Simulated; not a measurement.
# EuGe3Ir: which magnetic order is lowest, part 2 of 2

Wanted: the moments of EuGe3Ir and the energy of each order that was tried.

Plane-wave spin-polarised DFT; first run at PBEsol; each input names its own settings.

So far, largest site moment (μB): step 2 (run 1 (ferro +)) 6.69; step 3 (order 2, typed as antiferro q=(0,0,1/2) +−) 6.70.

In doubt: couplings from runs with rigid moments are approximate, which bears on exchange couplings and what follows from them.

**4. Run 3 (antiferro q=(0,1/2,0) +−)**

Level of this step: PBEsol; plane-wave spin-polarised DFT, collinear, default PAW files, self-consistent single point.

A self-consistent run from these starting moments shows which magnetic state they lead to.

The cell is doubled to 10 atoms to hold this order.

This run holds the same structure in another cell (b 5.973 → 11.946 Å, c 11.946 → 5.973 Å).

Input file input.yaml:

```yaml
crystal:
  lattice:
    - [-2.236154, 2.236154, 5.067373]
    - [4.472308, -4.472308, 10.134746]
    - [2.236154, 2.236154, -5.067373]
  atoms:
    - { symbol: Eu, position: [0.000351, 0.0001755, 0.0], spin: 7.0 }
    - { symbol: Eu, position: [0.000351, 0.5001755, 0.0], spin: -7.0 }
    - { symbol: Ge, position: [0.245076, 0.372538, 0.5] }
    - { symbol: Ge, position: [0.245076, 0.872538, 0.5] }
    - { symbol: Ge, position: [0.745076, 0.122538, 0.5] }
    - { symbol: Ge, position: [0.745076, 0.622538, 0.5] }
    - { symbol: Ge, position: [0.584381, 0.2921905, 0.0] }
    - { symbol: Ge, position: [0.584381, 0.7921905, 0.0] }
    - { symbol: Ir, position: [0.347716, 0.173858, 0.0] }
    - { symbol: Ir, position: [0.347716, 0.673858, 0.0] }
magnetization:
  spin_polarized: true
kpoints:
  mp_grid: { grid: [10, 5, 10] }
hamiltonian:
  xc: pbesol
scf:
  occupations: { method: fermi_dirac, width: 0.05 }
  lower_state_search: "off"
checkpoint:
  write: ground.run
  compress: false
  write_wavefunctions: false
  write_every: 100000
```

The run is started by

```
dft run input.yaml --threads 4 --pin off --max-ram 8192MiB --backend cpu --events-out ev --progress --plain --runs-dir out
```

Numbers of over 12 decimals in the logs are rounded to 6 here.

The log of the run:

```text
[...]
Crystal: 10 atoms, lattice volume = 202.711 Å³
Basis set: ecut = 420 eV, 3953 PW (Γ)
Bands: 100, of which v1, the nominal top of the filled ones, is band 76 counted from 1 (75 counted from 0)
Symmetry: 2 space group operations
[...]
k-points: 141 of 500 (time reversal used)
[...]
Starting moments: Σ|m| = 14 μB on 2 of 10 sites
[...]
Free energy (F): -66454.377863 eV
[...]
Internal energy: -66454.327702 eV  (E = F + TS)
E sigma→0 (E₀):  -66454.352783 eV
Entropy (-TS):   -0.050161 eV (-5.016 meV/atom)
Fermi energy:    13.254184 eV
[...]
[key lines of the parts left out:]
SCF converged after 18 iterations
Magnetization: 0.0000 μB (76.0000 up, 76.0000 down)
```

Run time: 3.1 min. Hardware: 4 threads of Arm Neoverse V1, shared host; peak memory 3 GiB; 12 min of CPU time.

Site moment by atom:

| atom | site moment (μB) |
| --- | --- |
| Eu1 | 6.70 |
| Eu2 | -6.70 |
| Ge3 | 0.00 |
| Ge4 | 0.00 |
| Ge5 | -0.01 |
| Ge6 | 0.01 |
| Ge7 | 0.00 |
| Ge8 | 0.00 |
| Ir9 | 0.00 |
| Ir10 | 0.00 |

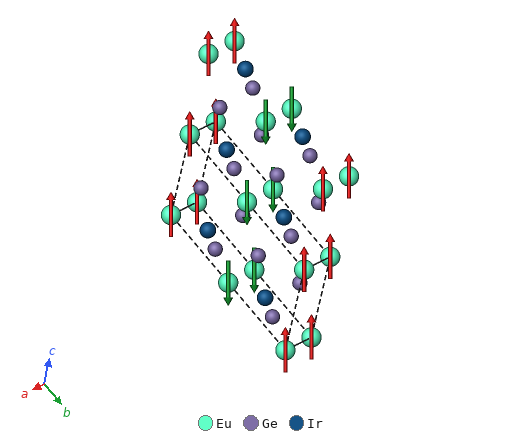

Site moment as arrows, the longest 6.70 μB. Up and down stand for the sign. Arrows give size and sign along the axis of quantisation, drawn up and down the page. The two directions have two colours. 1×1×2 cells are drawn. Some periodic images of atoms are drawn too.

The run ends antiferromagnetic, with moments up to 6.70 μB, 1.15 meV an atom below the first run in free energy.

**5. Start 4: antiferro q=(1/2,1/2,1/2) +−**

The cell is doubled to 10 atoms to hold this order.

This run holds the same structure in another cell (a 5.973 → 11.946 Å, b 11.946 → 10.135 Å, c 5.973 → 4.472 Å, α 136.0 → 90.0°, β 136.0 → 68.0°, γ 63.9 → 32.0°).

input.yaml, the sections that differ from step 4:

```yaml
crystal:
  lattice:
    - [-4.472308, 4.472308, 10.134746]
    - [0.0, 0.0, 10.134746]
    - [0.0, 4.472308, 0.0]
  atoms:
    - { symbol: Eu, position: [0.0, 0.000351, 0.0], spin: 7.0 }
    - { symbol: Eu, position: [0.5, 0.000351, 0.0], spin: -7.0 }
    - { symbol: Ge, position: [0.5, 0.745076, 0.5] }
    - { symbol: Ge, position: [0.0, 0.745076, 0.5] }
    - { symbol: Ge, position: [0.0, 0.245076, 0.5] }
    - { symbol: Ge, position: [0.5, 0.245076, 0.5] }
    - { symbol: Ge, position: [0.0, 0.584381, 0.0] }
    - { symbol: Ge, position: [0.5, 0.584381, 0.0] }
    - { symbol: Ir, position: [0.0, 0.347716, 0.0] }
    - { symbol: Ir, position: [0.5, 0.347716, 0.0] }
kpoints:
  mp_grid: { grid: [5, 10, 10] }
# magnetization, hamiltonian, scf, checkpoint: as in step 4
```

The log of the run:

```text
[...]
Free energy (F): -66454.376559 eV
[...]
Internal energy: -66454.324809 eV  (E = F + TS)
E sigma→0 (E₀):  -66454.350684 eV
Entropy (-TS):   -0.051750 eV (-5.175 meV/atom)
Fermi energy:    13.237735 eV
[...]
[key lines of the parts left out:]
SCF converged after 19 iterations
Magnetization: 0.0000 μB (76.0000 up, 76.0000 down)
```

Wall time 82 s (4 threads); peak memory 1.7 GiB; 5.5 min of CPU time.

The run ends antiferromagnetic, with moments up to 6.70 μB, 1.02 meV an atom below the first run in free energy.

**6. The states side by side**

Lowest of the starts tried; no proof of the ground state. Ranking, by row:

| typed order | final state | order kept | energy over the lowest (meV an atom) | energy (meV a magnetic atom) | largest moment (μB) | net moment (μB a cell) | atoms |
| --- | --- | --- | --- | --- | --- | --- | --- |
| antiferro q=(0,1/2,0) +- | antiferromagnetic | yes | 0 | 0 | 6.699 | 0 | 10 |
| antiferro q=(1/2,1/2,1/2) +- | antiferromagnetic | yes | 0.13 | 0.652 | 6.696 | 0 | 10 |
| antiferro q=(0,0,1/2) +- | antiferromagnetic | yes | 0.681 | 3.406 | 6.698 | 0 | 10 |
| ferro + | ferromagnetic | yes | 1.146 | 5.732 | 6.687 | 6.738 | 5 |

**7. Against a Heisenberg model**

Couplings from a run on the lowest state (rigid moments), the nearest shells, then any above a tenth of the largest J:

| pair | distance (Å) | mean J (meV) | range within the shell (meV) |
| --- | --- | --- | --- |
| Eu–Eu | 4.47 | 0.139 | 0.025 |
| Eu–Eu | 5.97 | -0.0657 | 0.0051 |
| Eu–Eu | 6.32 | -0.423 | 0 |
| Eu–Eu | 8.70 | -0.131 | 0 |
| Eu–Eu | 8.94 | 0.0324 | 0 |
| Eu–Eu | 10.00 | -0.0312 | 0 |
| Eu–Eu | 10.13 | -0.0274 | 0 |
| Eu–Eu | 10.76 | -0.0563 | 0 |

With E = −Σ J e·e over ordered pairs, summed pair by pair out to 11.08 Å, the orders cost (meV a magnetic atom):

| typed order | self-consistent | from the couplings |
| --- | --- | --- |
| antiferro q=(0,1/2,0) +- | 0.0 | 0.0 |
| antiferro q=(1/2,1/2,1/2) +- | 0.7 | 0.6 |
| antiferro q=(0,0,1/2) +- | 3.4 | 3.5 |
| ferro + | 5.7 | 6.8 |

**8. Summary of results**

```json
{
  "lowest state found": "antiferromagnetic (typed antiferro q=(0,1/2,0) +−)",
  "largest site moment in that state": "6.70 μB",
  "net moment a cell in that state": "0 μB",
  "next state": "antiferromagnetic, 0.652 meV a magnetic atom higher"
}
```

In words: Of the runs that finished, the antiferromagnetic state from the start «antiferro q=(0,1/2,0) +−» lies lowest, with moments up to 6.70 μB, 0.65 meV a magnetic atom below the next, another antiferromagnetic state. The two lowest states lie so close that the mesh, the functional or spin–orbit coupling could swap them. The moments on Eu change by no more than 1 % between the orders, so they keep their size. A coupling run on the lowest state with moments reads a negative rotation (-2.3 meV a cell at q = (0.17, -0.50, -0.17) of its cell, a point of a coarse mesh), so another order, collinear or not, may lie lower; for orders in the ranking the self-consistent energies outweigh this reading. The couplings rank the orders as the self-consistent runs do; the largest miss is 1.05 meV, on an order at 5.73 meV. These are free energies at a smearing of 0.05 eV; extrapolated to zero width the step to the next state is 1.05 meV a magnetic atom.

To bear in mind: Only free energies at a smearing of 0.05 eV are compared; with states at the Fermi level the differences shift at zero width. Only 4 distinct collinear end states were compared; further patterns, canted and longer-period orders are not in the ranking. The cell is a computed entry of a database, at its computed volume; whether it is the phase that this substance takes at low temperature was not checked, so the results belong to this structure alone. The program's own search for lower states was off in the run that this rests on. Without a U the 4f levels lie too near the Fermi level, which distorts moments, couplings and any orbital moment. The 4f shell is half filled, so it carries no orbital moment to first order.

[Logs and program files are shortened in this print: banners, set-up blocks, solver, clock and traceback lines can be left out without a mark of their own.]

[Logs are printed without paths, hosts, clocks, repeated set-up lines and the standing remarks that a program may print on its own settings, such as how far it seeks lower states.]

[Hosts, paths, dates, database ids (printed as entryN), source tags and the programs' standing remarks are cut or masked in the printed files.]

[Where a cell is said to come from a database of computed structures, the database is the Materials Project.]
